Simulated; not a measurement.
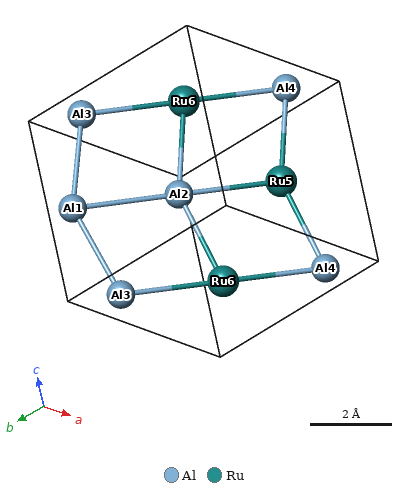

**Figure 1.** The structure (ball-and-stick view of the reduced cell, seen at an oblique angle; atoms are numbered from 1 in the order of the input). Near neighbours in the crystal (not all of them lie inside the picture): Al has 5 Al at 2.59 to 2.71 Å and 5 Ru at 2.56 to 2.72 Å; Ru has 10 Al at 2.56 to 2.72 Å.

**Al₂Ru: single-point calculation**

System: Al₂Ru (6 atoms in the cell).
Method: DFT PBEsol, scalar-relativistic, plane waves, PAW, no spin polarisation.

The structure derives from a Materials Project entry. It belongs to a series of runs on one base structure; here: band edges sought over the zone. Figures and captions count atoms from 1; the log counts them from 0 in places.

### Input file
```yaml
crystal:
  lattice:
    - [-0.0174443657, 3.9580543603, 4.385079349]
    - [2.3445077669, -0.0102827999, 4.385079349]
    - [2.3270634012, 3.9477715605, 0.0]
  atoms:
    - { symbol: Al, position: [0.0781837653, 0.4213879171, 0.0799644363] }
    - { symbol: Al, position: [0.4213879171, 0.0781837653, 0.4204638813] }
    - { symbol: Al, position: [0.1718162347, 0.8286120829, 0.1700355637] }
    - { symbol: Al, position: [0.8286120829, 0.1718162347, 0.8295361187] }
    - { symbol: Ru, position: [0.750128783, 0.750128783, 0.749871217] }
    - { symbol: Ru, position: [0.499871217, 0.499871217, 0.500128783] }
basis:
  ecutwfc: 420
kpoints:
  mp_grid: { grid: [10, 10, 10] }
  band_path: { path: [VBM, CBM], npoints: 2 }
hamiltonian:
  xc: pbesol
scf:
  occupations: { method: gaussian, width: 0.01 }
output:
  forces: true
  stress: true
  eigenvalues: true
checkpoint:
  read: start.run
  write: ck
  compress: false
  write_wavefunctions: false
  write_every: 100000
```

Run on 1 thread of Arm Neoverse V2, 24 GiB of memory available, shared host.

Launch command:
```bash
dft run input.yaml --threads 1 --pin off --max-ram 2560MiB --backend cpu --events-out ev --progress --plain --runs-dir out
```

### What the program printed
```
Engine: dft, aarch64-unknown-linux-gnu
Pseudopotentials: kind: paw
Pseudopotential: Al, paw, valence charge 3, recommended cutoff 420 eV (normal), Al.paw
Pseudopotential: Ru, paw, valence charge 16, recommended cutoff 420 eV (normal), Ru.paw
Functional definition: PBEsol
  exchange = pbesol_x
  correlation = pbesol_c
Crystal: 6 atoms, lattice volume = 81.383 Å³
Basis set: ecut = 420 eV, 1613 PW (Γ), exchange–correlation on 80×72×64 points (8 copies of the dense FFT grid, shifted against one another)
Bands: 28, of which v1, the nominal top of the filled ones, is band 22 counted from 1 (21 counted from 0)
Symmetry: 4 space group operations
Space group: C2/c (ITA 15), of the structure as read, at distance tolerance 4.3e-5 Å
k-points: 282 of 1000
Non-local potential: Al, projectors of the file, l = 0: 2, l = 1: 2, l = 2: 1
Non-local potential: Ru, projectors of the file, l = 0: 3, l = 1: 2, l = 2: 2, l = 3: 1
PAW form: soft (Blöchl's): semilocal exchange-correlation on the pseudo side does not see the compensation charge
PAW frozen core: Al, regenerated for the run's functional, and the local potential with it (the file was generated under x = pbe(κ = 0.804, μ = 0.2195149727645171), c = pbe(β = 0.06672455060314922))
PAW frozen core: Ru, regenerated for the run's functional, and the local potential with it (the file was generated under x = pbe(κ = 0.804, μ = 0.2195149727645171), c = pbe(β = 0.06672455060314922))
PAW one-centre angular grid: Al, 110 points (default); XC on 64 Gauss nodes
PAW one-centre angular grid: Ru, 590 points (default); XC on 64 Gauss nodes
Initial density: read from a saved state, or passed on in memory by an earlier SCF of this step, an earlier step, the calling program or the single point that the run made first
Stability of the state it starts from, as read at its close in the unpolarized treatment: not read negative (Ritz values of 1 − χ₀K, real part plus size of imaginary part, from 1.0 to 2.4, by its mixing steps under the symmetry group of the SCF that read it)
Initial wavefunctions: pseudopotential atomic-orbital guess
Functional: x = pbesol(κ = 0.804, μ = 0.12345679012345678), c = pbesol(β = 0.046)
iter 1 solved again at ethr=1.21e-7 eV; its pass at ethr=3.10e-3 eV (dr2=5.31e-5 eV) is discarded
SCF iter   1: F=—  HF=-13735.311893 eV  |F-HF|=—  |Δ(HF+E_count)|=         —  Δρ=3.02e-7  dr2=2.97e-11  ethr=1.21e-7  ⟨swp⟩=3.0  Hψ=58591  notcnv=0
eigensolver tolerance schedule: the retry pair's looser diagonalisation over-reported the residual by 1788467.94 of it (diagonalisation noise at an unbounded share of the residual, at the tolerance the schedule requests for it); recorded, not acted on — ethr = c·dr2/N_el stays at c = 1.0e-1
preconditioner: auto → none  [insulator: Δε(μ)=0.074 eV  Ē_g=6.605 eV  σ=0.010 eV  W_gap=1.00  n_scr=16 (ndim 8)  ℏωp=21.8 eV  f_vac=0.000  D(μ)=0.00/eV (n_scr^D=0)  ε∞_Penn≈11.9]
SCF iter   2: F=-13735.311893 eV  HF=-13735.311893 eV  |F-HF|=3.64e-12  |Δ(HF+E_count)|=   1.23e-8  Δρ=1.48e-7  dr2=4.09e-12  ethr=1.00e-12  ⟨swp⟩=5.1  Hψ=29007  notcnv=0
SCF 1 converged in 2 iterations: F = -13735.311893 eV  dr2 = 4.09e-12
  greatest PAW one-centre occupation: 0.999 electrons in one spin orbital (limit 2), on the Ru atom at site 5 (counted from 0), in its partial waves of l = 0
NSCF: frozen V_eff on 68 k-points
NSCF: frozen V_eff on 68 k-points
NSCF: frozen V_eff on 68 k-points
NSCF: frozen V_eff on 68 k-points
NSCF: frozen V_eff on 68 k-points
NSCF: frozen V_eff on 61 k-points
NSCF: frozen V_eff on 22 k-points
NSCF: frozen V_eff on 30 k-points
NSCF: frozen V_eff on 18 k-points
NSCF: frozen V_eff on 21 k-points
NSCF: frozen V_eff on 5 k-points
NSCF: frozen V_eff on 9 k-points
NSCF: frozen V_eff on 7 k-points
NSCF: frozen V_eff on 3 k-points
SCF converged after 2 iterations
Free energy (F): -13735.311893 eV
Harris-Foulkes:  -13735.311893 eV  (|F-HF|=3.64e-12)
Internal energy: -13735.311893 eV  (E = F + TS)
E sigma→0 (E₀):  -13735.311893 eV
Fermi energy:    14.354661 eV
--- Per-component energies (eV) ---
  E_band       = -282.196741
  E_kinetic    = 1135.262612
  E_local      = -4183.683308  (includes V_loc(G=0)·N_el)
  E_nonlocal   = 733.155638
  E_hartree    = 1548.609681
  E_xc         = -542.785434
  E_vxc        = -602.030501  (∫ρ·V_xc dr)
  E_paw        = -8620.253030  (= ΣΔE_a)
  E_vpaw       = -462.120124  (= ΣTr[D̂ρ^β])
  E_aug_tail   = -0.000397  (compensation charges beyond the density's cutoff)
  E_ewald      = -3806.200803
  E_core_change = 0.583148  (= ΣΔE_core)
  E_smearing   = -0.000000  (= −TS)
  E_closure    = -0.000000  (closes the sum)
  Σ components = -13735.311893   (vs F -13735.311893, Δ=0.00e0)
--- Forces (eV/Å), atoms counted from 1 ---
  atom   1  Al    -0.00024622     0.00075189     0.00022956
  atom   2  Al     0.00024622    -0.00075189     0.00022956
  atom   3  Al     0.00024622    -0.00075189    -0.00022956
  atom   4  Al    -0.00024622     0.00075189    -0.00022956
  atom   5  Ru     0.00000000     0.00000000    -0.00100815
  atom   6  Ru    -0.00000000    -0.00000000     0.00100815
  max |Σ_I F_I| component: 2.17e-19 eV/Å
--- Stress (GPa, compression-positive) ---
        1.567744       0.936949       0.000000
        0.936949       2.804704       0.000000
        0.000000       0.000000       0.932337
  P = ⅓ Tr σ = 1.7683 GPa (17.683 kbar)
--- Band table (eV; the first three rows and the last of 282) ---
  k-point 0: bands = ["-58.2032", "-58.1897", "-28.3692", "-28.2852", "-28.2780", "-28.2310", "-28.2191", "-28.2145", "3.1702", "8.0003", "9.5688", "9.6115", "10.1020", "10.6279", "10.8146", "10.8216", "10.9695", "11.2798", "12.2710", "13.0284", "13.1479", "14.3181", "15.9808", "16.6004", "16.6779", "16.9612", "17.1380", "17.7542"]
  k-point 1: bands = ["-58.2029", "-58.1899", "-28.3681", "-28.2902", "-28.2744", "-28.2314", "-28.2190", "-28.2146", "3.2906", "8.0055", "9.2013", "9.6423", "9.8455", "10.7755", "10.8324", "11.0072", "11.1593", "11.3535", "12.1914", "12.9700", "13.1353", "13.8011", "15.9152", "16.0604", "16.6327", "16.8440", "17.0982", "18.0470"]
  k-point 2: bands = ["-58.2022", "-58.1906", "-28.3651", "-28.2981", "-28.2703", "-28.2318", "-28.2191", "-28.2145", "3.6464", "7.9717", "8.6070", "9.3945", "9.8421", "10.6690", "10.7824", "11.1702", "11.3567", "11.8514", "12.1393", "12.7395", "12.9308", "13.1598", "15.2262", "15.9368", "16.4758", "16.5695", "17.6245", "18.3298"]
  k-point 281: bands = ["-58.1965", "-58.1962", "-28.3262", "-28.3241", "-28.2673", "-28.2666", "-28.2089", "-28.2075", "5.0951", "5.1144", "9.0318", "9.0678", "10.4908", "10.5150", "10.7549", "10.7587", "11.9548", "12.0023", "12.6749", "12.6933", "12.9011", "13.0125", "16.5832", "16.6079", "16.8299", "16.8542", "17.9318", "18.0111"]
```

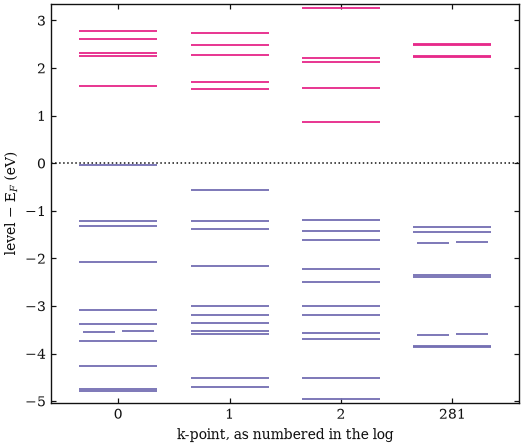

**Figure 2.** Kohn–Sham levels near the Fermi level (dotted) at the few k-points that the log prints; levels within 0.02 eV of each other stand side by side. Among these points the highest filled and lowest empty levels are 0.91 eV apart; the gap on the full mesh, 0.07 eV, has an edge at a point that isn't printed.

### Summary

| quantity | value |
| --- | --- |
| outcome | converged |
| space group (tolerance 0.01 Å) | C2/c (15) |
| electrons treated | 44 |
| free energy | −13735.3119 eV |
| Fermi energy | 14.355 eV |
| gap on the k-point mesh | 0.07 eV |
| gap on the band path | 0.07 eV |
| pressure | 1.77 GPa |
| largest force (length of the vector) | 0.001 eV/Å |
| wall time | 40 s |
| peak memory | 0.67 GiB |
